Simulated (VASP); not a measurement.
# The crystal structure of BaCo₂As₂

BaCo₂As₂, tetragonal, space group I4/mmm (No. 139), with a = 3.797 Å and c = 12.720 Å. This is the relaxed structure, by LDA in VASP.

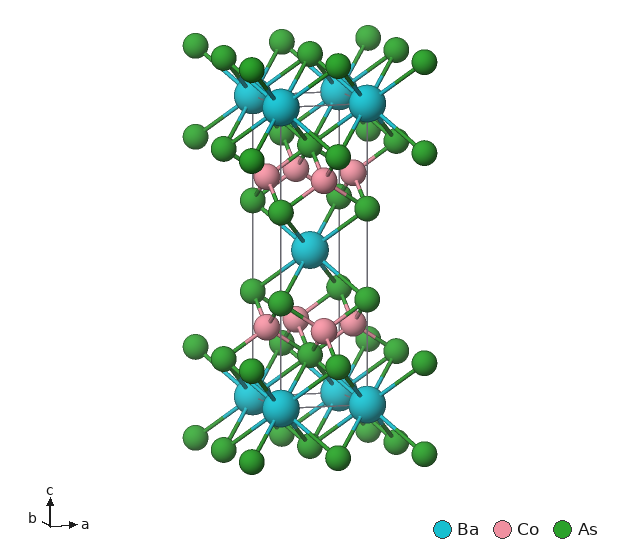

The frame is the conventional cell. Atoms beyond the cell are drawn where they complete the neighbours of those inside.

**By how many As atoms is Ba surrounded, and in which shape?** Eight As, at the corners of a regular cube, 3.30 Å away.

**By how many As atoms is Co surrounded, and in which shape?** Four As, at the corners of a tetrahedron, 2.28 Å away.

**And seen from As: to which atoms is it bound?** To four Ba and four Co.

Run time: 15 min on 8 MPI ranks of Intel Xeon Platinum 8259CL at 2.50GHz (Skylake/Cascade Lake), shared host (VASP, cell relaxation, LDA, spin-polarised, BaCo2As2, 5 atoms, k-mesh 10×10×10, cutoff 450 eV).
